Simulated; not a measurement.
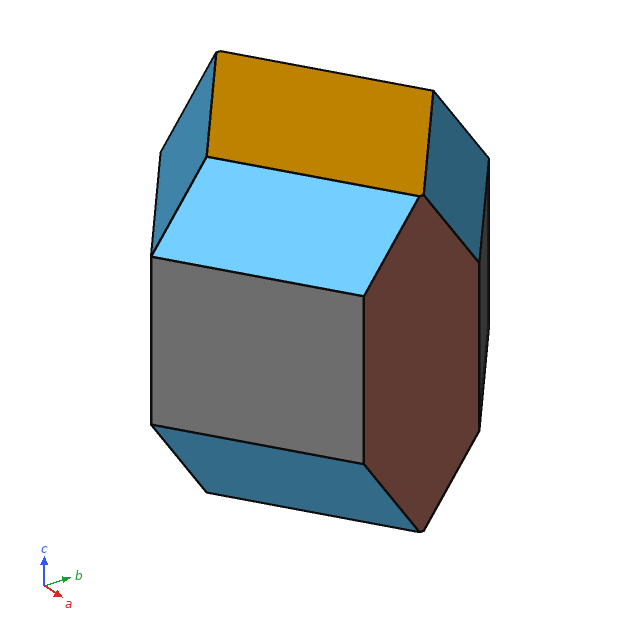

Crystal habit computed by the BFDH rule (growth rate of a face proportional to 1/d, systematic absences taken into account). This is a geometric estimate, not an energy calculation. Faces of one form share a colour. Cell of Ba: space group Cmcm (No. 63), a = 7.184 Å, b = 5.034 Å, c = 7.190 Å, α = 90.00°, β = 90.00°, γ = 90.00°. The structure is a calculation's input; it may be strained or unrelaxed. Forms under 0.4 % of the area are left out.

Q: Index the forms that can be seen.

A: blue: {111} (d = 3.58 Å, 36 % of the area); grey: {110} (d = 4.12 Å, 31 % of the area); yellow: {002} (d = 3.60 Å, 19 % of the area); brown: {200} (d = 3.59 Å, 14 % of the area).

Timing: the PBE single point behind this (16 atoms in its input) needed 8.3 s of wall time on 4 threads of Intel Xeon 6975P-C (Granite Rapids), with a peak memory of 2 GiB. The host was shared, and the program was a development build.
